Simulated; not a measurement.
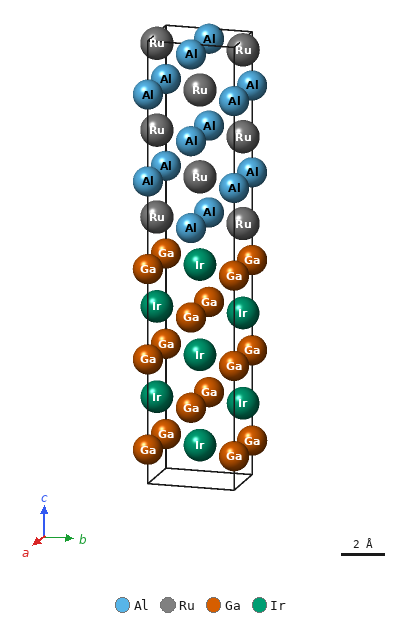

**Figure 1.** The input geometry (spheres-only view of the reduced cell, seen slightly off an axis). An atom can appear more than once, as a periodic image.

Geometry relaxation of AlGaIrRu (part 1 of 3)

The run: geometry relaxation of AlGaIrRu (interface cell, 20 atoms in the cell). Method and program: DFT PBE, scalar-relativistic, plane waves, PAW, no spin polarisation.

The structure derives from an entry of the Crystallography Open Database. It belongs to a series of runs on one base structure; here: coherent stack.

Input file
```yaml
crystal:
  lattice:
    - [3.0040847246, 0.0, 0.0]
    - [0.0, 4.2484173601, 0.0]
    - [0.0, 21.245743044, 21.6598659147]
  atoms:
    - { symbol: Al, position: [0.0, 0.3845592897, 0.0230841688] }
    - { symbol: Ru, position: [0.5, 0.8845592897, 0.0230841688] }
    - { symbol: Al, position: [0.0, 0.3941189719, 0.121155352] }
    - { symbol: Ru, position: [0.5, 0.8941189719, 0.121155352] }
    - { symbol: Al, position: [0.0, 0.4036786541, 0.2192265353] }
    - { symbol: Ru, position: [0.5, 0.9036786541, 0.2192265353] }
    - { symbol: Al, position: [0.0, 0.4132383364, 0.3172977186] }
    - { symbol: Ru, position: [0.5, 0.9132383364, 0.3172977186] }
    - { symbol: Al, position: [0.0, 0.4227980186, 0.4153689019] }
    - { symbol: Ru, position: [0.5, 0.9227980186, 0.4153689019] }
    - { symbol: Ga, position: [0.0, 0.4227980186, 0.5153689019] }
    - { symbol: Ir, position: [0.5, 0.9227980186, 0.5153689019] }
    - { symbol: Ga, position: [0.0, 0.4132383364, 0.6172977186] }
    - { symbol: Ir, position: [0.5, 0.9132383364, 0.6172977186] }
    - { symbol: Ga, position: [0.0, 0.4036786541, 0.7192265353] }
    - { symbol: Ir, position: [0.5, 0.9036786542, 0.7192265353] }
    - { symbol: Ga, position: [0.0, 0.3941189719, 0.821155352] }
    - { symbol: Ir, position: [0.5, 0.8941189719, 0.821155352] }
    - { symbol: Ga, position: [0.0, 0.3845592897, 0.9230841688] }
    - { symbol: Ir, position: [0.5, 0.8845592897, 0.9230841688] }
basis:
  ecutwfc: 420
kpoints:
  mp_grid: { grid: [12, 8, 2] }
hamiltonian:
  xc: pbe
scf:
  occupations: { method: gaussian, width: 0.1 }
output:
  forces: true
  stress: true
  eigenvalues: true
  populations: true
  write_density: true
  write_potential: true
  elf: true
  volumetric_format: npy
relax:
  adjacent_minimum: "off"
  f_tol: 0.02
  max_steps: 70
  cell: { fix: [a, b, gamma], stress_tol: 0.15 }
```

Hardware: 2 threads of AMD EPYC (Zen 5), 32 GiB of memory available, shared host.

Command:
```bash
dft run input.yaml --threads 2 --pin off --max-ram 5120MiB --backend cpu --events-out ev --progress --plain --runs-dir out
```

Log
```
Engine: dft, x86_64-unknown-linux-gnu
Pseudopotentials: kind: paw
Pseudopotential: Al, paw, valence charge 3, recommended cutoff 420 eV (normal), Al.paw
Pseudopotential: Ru, paw, valence charge 16, recommended cutoff 420 eV (normal), Ru.paw
Pseudopotential: Ga, paw, valence charge 13, recommended cutoff 420 eV (normal), Ga.paw
Pseudopotential: Ir, paw, valence charge 17, recommended cutoff 420 eV (normal), Ir.paw
Functional definition: PBE
  parameter kappa = 0.804
  parameter beta = 0.06672455060314922
  exchange = pbe_x(kappa = kappa, mu = beta*pi^2/3)
  correlation = pbe_c(beta = beta)
Crystal: 20 atoms, lattice volume = 276.436 Å³
Basis set: ecut = 420 eV, 5341 PW (Γ), exchange–correlation on 48×60×432 points (8 copies of the dense FFT grid, shifted against one another)
Bands: 147, of which v1, the nominal top of the filled ones, is band 123 counted from 1 (122 counted from 0)
Symmetry: 4 space group operations
Space group: P2/m (ITA 10), of the structure as read, at distance tolerance 6.5e-5 Å
k-points: 70 of 192
Non-local potential: Al, projectors of the file, l = 0: 2, l = 1: 2, l = 2: 1
Non-local potential: Ru, projectors of the file, l = 0: 3, l = 1: 2, l = 2: 2, l = 3: 1
Non-local potential: Ga, projectors of the file, l = 0: 2, l = 1: 2, l = 2: 3, l = 3: 1
Non-local potential: Ir, projectors of the file, l = 0: 3, l = 1: 2, l = 2: 2, l = 3: 1
PAW form: soft (Blöchl's): semilocal exchange-correlation on the pseudo side does not see the compensation charge
PAW one-centre angular grid: Al, 110 points (default); XC on 64 Gauss nodes
PAW one-centre angular grid: Ru, 590 points (default); XC on 64 Gauss nodes
PAW one-centre angular grid: Ga, 590 points (default); XC on 64 Gauss nodes
PAW one-centre angular grid: Ir, 590 points (default); XC on 64 Gauss nodes
Initial density: superposition of atomic densities (neutral atoms: chi_scale 0, normalization atom), corrected by the library's trained network
Initial wavefunctions: pseudopotential atomic-orbital guess
Functional: x = pbe(κ = 0.804, μ = 0.2195149727645171), c = pbe(β = 0.06672455060314922)
SCF iter   1: F=—  HF=-110683.615019 eV  |F-HF|=—  |Δ(HF+E_count)|=         —  Δρ=1.54e-2  dr2=2.06e1  ethr=1.77e-3  ⟨swp⟩=5.9  Hψ=36078  notcnv=0  defer=347
preconditioner: auto → Kerker (q_TF=auto, 2.674 Å⁻¹)  [metal: Δε(μ)=0.013 eV  Ē_g=10.343 eV  σ=0.100 eV  W_gap=0.07  n_scr=90 (ndim 8)  ℏωp=28.7 eV  f_vac=0.000  D(μ)=9.26/eV (n_scr^D=60)]
SCF iter   2: F=—  HF=-110683.463930 eV  |F-HF|=—  |Δ(HF+E_count)|=   1.51e-1  Δρ=8.82e-3  dr2=1.12e1  ethr=1.77e-3  ⟨swp⟩=1.0  Hψ=11900  notcnv=0  defer=351
SCF iter   3: F=—  HF=-110683.278773 eV  |F-HF|=—  |Δ(HF+E_count)|=   1.85e-1  Δρ=2.71e-3  dr2=1.41e0  ethr=1.77e-3  ⟨swp⟩=1.7  Hψ=9266  notcnv=0  defer=351
SCF iter   4: F=—  HF=-110683.245991 eV  |F-HF|=—  |Δ(HF+E_count)|=   3.28e-2  Δρ=1.69e-3  dr2=1.82e-2  ethr=5.77e-4  ⟨swp⟩=1.0  Hψ=11900  notcnv=0  defer=529
SCF iter   5: F=—  HF=-110683.240759 eV  |F-HF|=—  |Δ(HF+E_count)|=   5.23e-3  Δρ=7.73e-4  dr2=6.00e-3  ethr=7.42e-6  ⟨swp⟩=2.0  Hψ=11796  notcnv=0  defer=529
SCF iter   6: F=—  HF=-110683.239917 eV  |F-HF|=—  |Δ(HF+E_count)|=   8.42e-4  Δρ=2.52e-4  dr2=2.12e-3  ethr=2.45e-6  ⟨swp⟩=2.0  Hψ=11514  notcnv=0  defer=529
SCF iter   7: F=—  HF=-110683.239747 eV  |F-HF|=—  |Δ(HF+E_count)|=   1.70e-4  Δρ=6.86e-5  dr2=2.12e-4  ethr=8.64e-7  ⟨swp⟩=1.4  Hψ=9314  notcnv=0  defer=529
SCF iter   8: F=—  HF=-110683.239725 eV  |F-HF|=—  |Δ(HF+E_count)|=   2.24e-5  Δρ=2.30e-5  dr2=1.34e-5  ethr=8.65e-8  ⟨swp⟩=1.9  Hψ=10475  notcnv=0  defer=529
SCF iter   9: F=—  HF=-110683.239654 eV  |F-HF|=—  |Δ(HF+E_count)|=   7.05e-5  Δρ=1.50e-5  dr2=9.52e-7  ethr=5.45e-9  ⟨swp⟩=2.0  Hψ=13836  notcnv=0  defer=529
SCF iter  10: F=—  HF=-110683.239654 eV  |F-HF|=—  |Δ(HF+E_count)|=   5.09e-7  Δρ=5.83e-6  dr2=1.65e-7  ethr=3.88e-10  ⟨swp⟩=2.0  Hψ=14029  notcnv=0  defer=529
SCF iter  11: F=-110683.239654 eV  HF=-110683.239654 eV  |F-HF|=1.29e-8  |Δ(HF+E_count)|=   5.21e-8  Δρ=1.70e-6  dr2=1.58e-8  ethr=4.08e-11  ⟨swp⟩=13.8  Hψ=72073  notcnv=0
SCF 1 converged in 11 iterations: F = -110683.239654 eV  dr2 = 1.58e-8
  greatest PAW one-centre occupation: 1.000 electrons in one spin orbital (limit 2), on the Ir atom at site 19 (counted from 0), in its partial waves of l = 0
relax step   1: F+E_penalty+E_count = -110683.23965350 eV  Δ(F+E_penalty+E_count) = +0.000e0 eV  max|allowed force component| = 6.789e-1 eV/Å  Δτ_max = 0.0000 Å  P = +0.952 GPa  Ω = 276.436 Å³  fix = [a, b, gamma]  reactions: a +1.999, b +2.362 GPa  (11 SCF iters, dr2 threshold 1.00e-7 eV, accepted)
Crystal: 20 atoms, lattice volume = 274.950 Å³
Basis set: ecut = 420 eV, 5313 PW (Γ), exchange–correlation on 48×60×432 points (8 copies of the dense FFT grid, shifted against one another)
Initial density: handed on by an earlier stage of this run
Initial wavefunctions: those handed on with the density
iter 1 solved again at ethr=3.65e-4 eV; its pass at ethr=3.10e-3 eV (dr2=8.94e-1 eV) is discarded
SCF iter   1: F=—  HF=-110683.368898 eV  |F-HF|=—  |Δ(HF+E_count)|=         —  Δρ=6.78e-3  dr2=8.90e-1  ethr=3.65e-4  ⟨swp⟩=2.1  Hψ=39198  notcnv=0
preconditioner: auto → Kerker (q_TF=auto, 2.676 Å⁻¹)  [metal: Δε(μ)=0.016 eV  Ē_g=10.447 eV  σ=0.100 eV  W_gap=0.09  n_scr=90 (ndim 8)  ℏωp=28.8 eV  f_vac=0.000  D(μ)=9.43/eV (n_scr^D=60)]
SCF iter   2: F=—  HF=-110683.354430 eV  |F-HF|=—  |Δ(HF+E_count)|=   1.45e-2  Δρ=3.68e-3  dr2=4.81e-1  ethr=3.63e-4  ⟨swp⟩=1.0  Hψ=10291  notcnv=0
SCF iter   3: F=—  HF=-110683.343357 eV  |F-HF|=—  |Δ(HF+E_count)|=   1.11e-2  Δρ=9.72e-4  dr2=6.00e-2  ethr=1.97e-4  ⟨swp⟩=1.4  Hψ=10364  notcnv=0
SCF iter   4: F=—  HF=-110683.342600 eV  |F-HF|=—  |Δ(HF+E_count)|=   7.57e-4  Δρ=7.48e-4  dr2=8.07e-3  ethr=2.45e-5  ⟨swp⟩=2.0  Hψ=10990  notcnv=0
SCF iter   5: F=—  HF=-110683.341266 eV  |F-HF|=—  |Δ(HF+E_count)|=   1.33e-3  Δρ=2.94e-4  dr2=2.15e-3  ethr=3.30e-6  ⟨swp⟩=2.0  Hψ=12070  notcnv=0
SCF iter   6: F=—  HF=-110683.341228 eV  |F-HF|=—  |Δ(HF+E_count)|=   3.84e-5  Δρ=9.44e-5  dr2=1.25e-4  ethr=8.79e-7  ⟨swp⟩=1.0  Hψ=10313  notcnv=0  defer=1
SCF iter   7: F=—  HF=-110683.341141 eV  |F-HF|=—  |Δ(HF+E_count)|=   8.76e-5  Δρ=5.20e-5  dr2=1.47e-5  ethr=5.09e-8  ⟨swp⟩=2.0  Hψ=12156  notcnv=0  defer=1
SCF iter   8: F=-110683.341133 eV  HF=-110683.341135 eV  |F-HF|=1.46e-6  |Δ(HF+E_count)|=   5.68e-6  Δρ=1.97e-5  dr2=1.78e-6  ethr=8.16e-10  ⟨swp⟩=10.9  Hψ=79882  notcnv=0
the search or the solves at the SCF's close seem to have found levels that the self-consistency loop had missed (the run counts 3). By its estimate they hold under 1e-12 electrons; where the run keeps them, the occupations were computed again with them
SCF 2 converged in 8 iterations: F = -110683.341133 eV  dr2 = 1.78e-6
relax step   2: F+E_penalty+E_count = -110683.34113337 eV  Δ(F+E_penalty+E_count) = -1.015e-1 eV  max|allowed force component| = 2.149e-1 eV/Å  Δτ_max = 0.0469 Å  P = +2.060 GPa  Ω = 274.950 Å³  energy of the carried Pulay correction = +7.647e-4 eV  fix = [a, b, gamma]  reactions: a +2.934, b +2.906 GPa  (8 SCF iters, dr2 threshold 2.00e-6 eV, accepted)
Crystal: 20 atoms, lattice volume = 275.483 Å³
Basis set: ecut = 420 eV, 5317 PW (Γ), exchange–correlation on 48×60×432 points (8 copies of the dense FFT grid, shifted against one another)
iter 1 solved again at ethr=9.57e-5 eV; its pass at ethr=3.10e-3 eV (dr2=2.34e-1 eV) is discarded
SCF iter   1: F=—  HF=-110683.355721 eV  |F-HF|=—  |Δ(HF+E_count)|=         —  Δρ=3.06e-3  dr2=2.32e-1  ethr=9.57e-5  ⟨swp⟩=1.6  Hψ=32058  notcnv=0
preconditioner: auto → Kerker (q_TF=auto, 2.675 Å⁻¹)  [metal: Δε(μ)=0.011 eV  Ē_g=10.435 eV  σ=0.100 eV  W_gap=0.06  n_scr=90 (ndim 8)  ℏωp=28.7 eV  f_vac=0.000  D(μ)=9.56/eV (n_scr^D=60)]
SCF iter   2: F=—  HF=-110683.352381 eV  |F-HF|=—  |Δ(HF+E_count)|=   3.34e-3  Δρ=1.67e-3  dr2=1.10e-1  ethr=9.47e-5  ⟨swp⟩=1.0  Hψ=10290  notcnv=0
SCF iter   3: F=—  HF=-110683.349801 eV  |F-HF|=—  |Δ(HF+E_count)|=   2.58e-3  Δρ=3.40e-4  dr2=9.93e-3  ethr=4.49e-5  ⟨swp⟩=1.0  Hψ=10290  notcnv=0
SCF iter   4: F=—  HF=-110683.349623 eV  |F-HF|=—  |Δ(HF+E_count)|=   1.78e-4  Δρ=2.34e-4  dr2=1.26e-3  ethr=4.05e-6  ⟨swp⟩=2.0  Hψ=10609  notcnv=0
SCF iter   5: F=—  HF=-110683.349431 eV  |F-HF|=—  |Δ(HF+E_count)|=   1.92e-4  Δρ=1.24e-4  dr2=5.70e-4  ethr=5.13e-7  ⟨swp⟩=2.0  Hψ=12040  notcnv=0
SCF iter   6: F=—  HF=-110683.349405 eV  |F-HF|=—  |Δ(HF+E_count)|=   2.53e-5  Δρ=3.86e-5  dr2=3.92e-5  ethr=2.33e-7  ⟨swp⟩=1.0  Hψ=10290  notcnv=0
SCF iter   7: F=—  HF=-110683.349403 eV  |F-HF|=—  |Δ(HF+E_count)|=   2.43e-6  Δρ=1.36e-5  dr2=6.99e-6  ethr=1.60e-8  ⟨swp⟩=1.0  Hψ=10292  notcnv=0
SCF iter   8: F=-110683.349401 eV  HF=-110683.349403 eV  |F-HF|=1.61e-6  |Δ(HF+E_count)|=   1.40e-7  Δρ=9.72e-6  dr2=1.21e-6  ethr=8.16e-10  ⟨swp⟩=11.0  Hψ=80857  notcnv=0
the search or the solves at the SCF's close seem to have found levels that the self-consistency loop had missed (the run counts 1). By its estimate they hold under 1e-12 electrons; where the run keeps them, the occupations were computed again with them
SCF 3 converged in 8 iterations: F = -110683.349401 eV  dr2 = 1.21e-6
relax step   3: F+E_penalty+E_count = -110683.34940105 eV  Δ(F+E_penalty+E_count) = -8.268e-3 eV  max|allowed force component| = 6.278e-2 eV/Å  Δτ_max = 0.0311 Å  P = +1.662 GPa  Ω = 275.483 Å³  energy of the carried Pulay correction = +4.902e-4 eV  fix = [a, b, gamma]  reactions: a +2.747, b +2.503 GPa  (8 SCF iters, dr2 threshold 2.00e-6 eV, accepted)
Crystal: 20 atoms, lattice volume = 275.241 Å³
iter 1 solved again at ethr=1.15e-6 eV; its pass at ethr=3.10e-3 eV (dr2=2.83e-3 eV) is discarded
SCF iter   1: F=—  HF=-110683.350748 eV  |F-HF|=—  |Δ(HF+E_count)|=         —  Δρ=7.79e-4  dr2=2.85e-3  ethr=1.15e-6  ⟨swp⟩=2.3  Hψ=33948  notcnv=0
preconditioner: auto → Kerker (q_TF=auto, 2.676 Å⁻¹)  [metal: Δε(μ)=0.003 eV  Ē_g=10.448 eV  σ=0.100 eV  W_gap=0.02  n_scr=90 (ndim 8)  ℏωp=28.8 eV  f_vac=0.000  D(μ)=9.49/eV (n_scr^D=60)]
SCF iter   2: F=—  HF=-110683.350652 eV  |F-HF|=—  |Δ(HF+E_count)|=   9.66e-5  Δρ=4.22e-4  dr2=1.27e-3  ethr=1.15e-6  ⟨swp⟩=1.0  Hψ=10290  notcnv=0
SCF iter   3: F=—  HF=-110683.350580 eV  |F-HF|=—  |Δ(HF+E_count)|=   7.13e-5  Δρ=7.25e-5  dr2=1.26e-4  ethr=5.20e-7  ⟨swp⟩=1.0  Hψ=10290  notcnv=0
SCF iter   4: F=—  HF=-110683.350494 eV  |F-HF|=—  |Δ(HF+E_count)|=   8.69e-5  Δρ=5.39e-5  dr2=2.20e-5  ethr=5.13e-8  ⟨swp⟩=2.0  Hψ=11864  notcnv=0
SCF iter   5: F=—  HF=-110683.350488 eV  |F-HF|=—  |Δ(HF+E_count)|=   6.09e-6  Δρ=2.21e-5  dr2=6.10e-6  ethr=8.99e-9  ⟨swp⟩=2.0  Hψ=12379  notcnv=0
SCF iter   6: F=—  HF=-110683.350488 eV  |F-HF|=—  |Δ(HF+E_count)|=   2.88e-8  Δρ=5.14e-6  dr2=4.45e-7  ethr=2.49e-9  ⟨swp⟩=1.0  Hψ=10290  notcnv=0
SCF iter   7: F=-110683.350487 eV  HF=-110683.350487 eV  |F-HF|=6.96e-8  |Δ(HF+E_count)|=   4.35e-8  Δρ=1.79e-6  dr2=7.25e-8  ethr=1.01e-10  ⟨swp⟩=9.9  Hψ=63967  notcnv=0
SCF 4 converged in 7 iterations: F = -110683.350487 eV  dr2 = 7.25e-8
relax step   4: F+E_penalty+E_count = -110683.35048740 eV  Δ(F+E_penalty+E_count) = -1.086e-3 eV  max|allowed force component| = 1.016e-2 eV/Å  Δτ_max = 0.0065 Å  P = +1.850 GPa  Ω = 275.241 Å³  energy of the carried Pulay correction = +6.149e-4 eV  fix = [a, b, gamma]  reactions: a +2.865, b +2.655 GPa  (7 SCF iters, dr2 threshold 2.46e-7 eV, accepted)
Initial wavefunctions: pseudopotential atomic-orbital guess (no wavefunctions were taken with the density)
iter 1 solved again at ethr=5.75e-8 eV; its pass at ethr=3.10e-3 eV (dr2=1.41e-4 eV) is discarded
SCF iter   1: F=—  HF=-110683.349938 eV  |F-HF|=—  |Δ(HF+E_count)|=         —  Δρ=1.31e-5  dr2=1.42e-7  ethr=5.75e-8  ⟨swp⟩=3.1  Hψ=65380  notcnv=0
preconditioner: auto → Kerker (q_TF=auto, 2.676 Å⁻¹)  [metal: Δε(μ)=0.012 eV  Ē_g=10.446 eV  σ=0.100 eV  W_gap=0.06  n_scr=90 (ndim 8)  ℏωp=28.8 eV  f_vac=0.000  D(μ)=9.51/eV (n_scr^D=60)]
SCF iter   2: F=—  HF=-110683.349864 eV  |F-HF|=—  |Δ(HF+E_count)|=   7.39e-5  Δρ=8.05e-6  dr2=7.04e-8  ethr=5.78e-11  ⟨swp⟩=2.1  Hψ=18871  notcnv=0
SCF iter   3: F=—  HF=-110683.349864 eV  |F-HF|=—  |Δ(HF+E_count)|=   1.28e-8  Δρ=2.08e-6  dr2=2.15e-8  ethr=2.87e-11  ⟨swp⟩=2.0  Hψ=12503  notcnv=0
SCF iter   4: F=—  HF=-110683.349864 eV  |F-HF|=—  |Δ(HF+E_count)|=   3.36e-9  Δρ=5.60e-7  dr2=6.01e-9  ethr=8.76e-12  ⟨swp⟩=2.0  Hψ=12027  notcnv=0
iter 5 did not close the SCF: its close was put off for the readings that it lacked (scf_convergence_deferred on its scf_iter line)
SCF iter   5: F=-110683.349864 eV  HF=-110683.349864 eV  |F-HF|=1.50e-9  |Δ(HF+E_count)|=  1.02e-10  Δρ=2.16e-7  dr2=1.44e-9  ethr=2.45e-12  ⟨swp⟩=2.0  Hψ=11659  notcnv=0
SCF iter   6: F=-110683.349864 eV  HF=-110683.349864 eV  |F-HF|=1.89e-10  |Δ(HF+E_count)|=  8.73e-11  Δρ=7.93e-8  dr2=2.16e-10  ethr=1.00e-12  ⟨swp⟩=5.6  Hψ=47508  notcnv=0
SCF 5 converged in 6 iterations: F = -110683.349864 eV  dr2 = 2.16e-10
relax step   5: F+E_penalty+E_count = -110683.34986420 eV  Δ(F+E_penalty+E_count) = +6.232e-4 eV  max|allowed force component| = 1.013e-2 eV/Å  Δτ_max = 0.0000 Å  P = +1.851 GPa  Ω = 275.241 Å³  fix = [a, b, gamma]  reactions: a +2.866, b +2.656 GPa  stress off target by 3.13e-2 GPa on what of the cell is left free  SCF on the basis re-selected at this cell (its energy is not comparable with the rows above)  (6 SCF iters)
```

Time and hardware: the PBE cell relaxation behind this (20 atoms in its input) needed 3.2 min of wall time on 2 threads of AMD EPYC 9R45 (Zen 5). The machine was shared, and the program was a development build.
